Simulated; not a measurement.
# Charge states of H_i in AlH₃

An H interstitial, placed in a void with 6 neighbours (H_i) in AlH₃ (Fd3̄m), in a supercell of 64 atoms. The total energies were computed with PBEsol. Formation energies are given with chemical potentials of the pure elements. For H this is the H-rich limit, where the defect costs the least; under Al-rich conditions every energy is 0.03 eV higher. Each straight piece belongs to one charge state, whose charge is the slope; dots mark the transition levels.

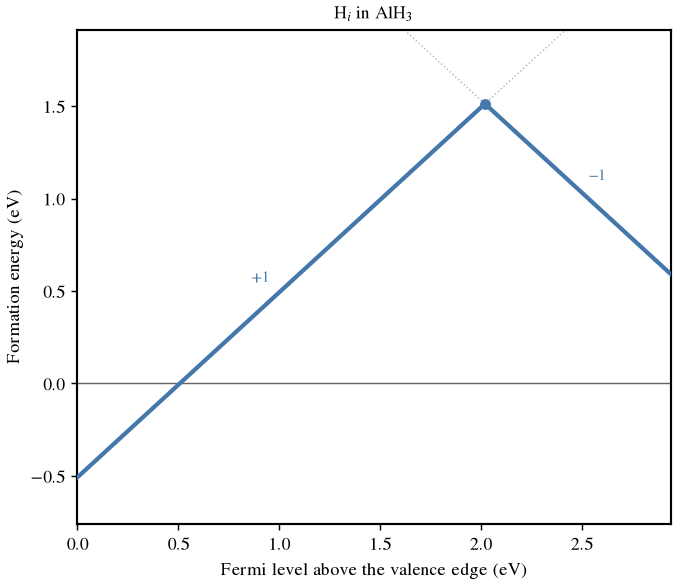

As the Fermi level rises through the gap, the lowest state goes +1 → −1. The transition level is ε(+1/−1) = 2.02 eV, counted from the valence edge. 0 is never the lowest state: the defect goes from +1 straight to −1, which is called negative-U behaviour. The formation energy is negative below about 0.5 eV; the crystal would take up the defect until the Fermi level leaves that range.

| charge state | formation energy at the valence edge (eV) | at the conduction edge (eV) |
| --- | --- | --- |
| +1 | −0.51 | 2.43 |
| 0 | 2.24 | 2.24 |
| −1 | 3.53 | 0.59 |

Charge states from +1 to −1 were run. Only this site was run; in some charge states another one may be lower. Charged states carry corrections for the periodic images and the potential's zero, of up to 0.17 eV. PBEsol gives a gap of 2.94 eV, probably less than the measured one, and it can misplace deep levels by several tenths of an eV. Whether AlH₃ takes this structure at room conditions isn't tested here.

Measured cost of this study's runs, whether or not they are used above, all on 4 threads of Arm Neoverse V1, shared host:

| run | level | formula | atoms | charge | k-mesh | cutoff | runs | wall time |
| --- | --- | --- | --- | --- | --- | --- | --- | --- |
| relaxation of atoms | PBEsol | Al16H49 | 65 | -1 | 1×1×1 | 420 eV | 1 | 28 s |
| relaxation of atoms | PBEsol, spin-polarised | Al16H49 | 65 | 0 | 1×1×1 | 420 eV | 1 | 40 s |
| relaxation of atoms | PBEsol | Al16H49 | 65 | +1 | 1×1×1 | 420 eV | 1 | 89 s |
| relaxation of atoms | PBEsol, spin-polarised | Al16H49 | 65 | +1 | 1×1×1 | 420 eV | 1 | 56 s |
| relaxation of atoms | PBEsol | AlH3 | 64 | 0 | 1×1×1 | 420 eV | 1 | 5.2 s |
| SCF and bands | PBEsol | AlH3 | 16 | 0 | 6×6×6 | 420 eV | 2 | 8 s each |
| SCF, from a saved state | PBEsol | Al16H49 | 65 | -1 | 2×2×2 | 420 eV | 1 | 20 s |
| SCF, from a saved state | PBEsol, spin-polarised | Al16H49 | 65 | 0 | 2×2×2 | 420 eV | 3 | 38 to 43 s each |
| SCF and fields at the nuclei, from a saved state | PBEsol, spin-polarised | Al16H49 | 65 | 0 | 2×2×2 | 420 eV | 1 | 49 s |
| SCF, from a saved state | PBEsol | Al16H49 | 65 | +1 | 2×2×2 | 420 eV | 1 | 19 s |
| SCF and fields at the nuclei, from a saved state | PBEsol, spin-polarised | Al16H49 | 65 | +1 | 2×2×2 | 420 eV | 1 | 49 s |
| SCF | PBEsol | AlH3 | 64 | 0 | 2×2×2 | 420 eV | 1 | 6.1 s |
| place-levels (post-processing) | PBEsol | Al16H49 | 65 | 0 | – | – | 1 | 0.51 s |

Each time is that of one step. Some steps read the files of earlier runs, which need not all be listed here.
